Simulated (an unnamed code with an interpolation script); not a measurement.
# What G₀W₀ does to the density of states of Cs₂HfF₆

Cs₂HfF₆ in the trigonal space group P3̄m1, with a = 6.390 Å and c = 5.000 Å. LDA levels and G₀W₀ quasiparticle levels, both computed with an electronic-structure code and interpolated to a dense mesh through Wannier functions; each level is drawn as a Gaussian (σ = 0.21 eV), and only the bands next to the gap are shown, the empty ones as far up as the interpolation can be trusted.

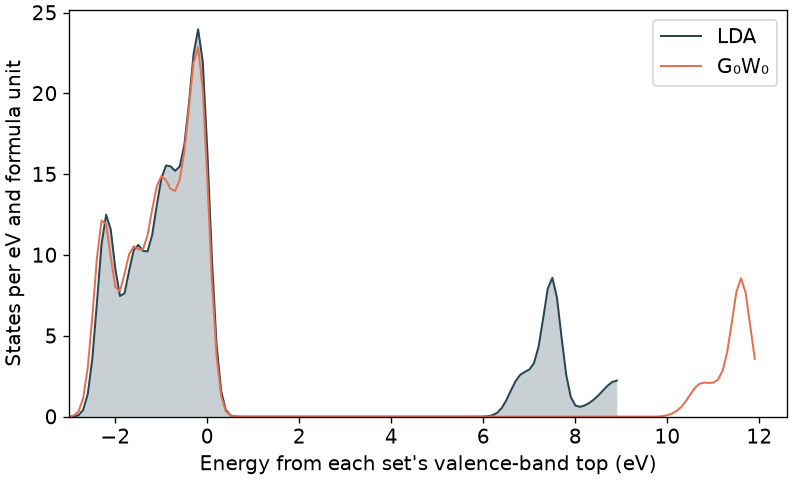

The quasiparticle correction widens the gap from 6.38 to 10.07 eV. Spin–orbit coupling is left out; with Hf it would split and shift some states. Basis and mesh are finite, so the G₀W₀ gap isn't fully converged. It also depends on the LDA levels that it starts from.

Wall times in the study that this comes from, which may hold more runs than are used here (LDA, Cs2HfF6, 9 atoms, k-mesh 6×6×4, cutoff 420 eV), all on 1 × NVIDIA H100 80GB HBM3 (shared by up to 6 runs) with 2 threads of AMD EPYC 7R13 (Zen 3), shared host:

| run | empty bands | screening cutoff | frequencies | wall time |
| --- | --- | --- | --- | --- |
| SCF and Wannier overlaps | – | – | – | 2.5 min |
| G0W0 | 737 | 150 eV | contour deformation | 11 min |
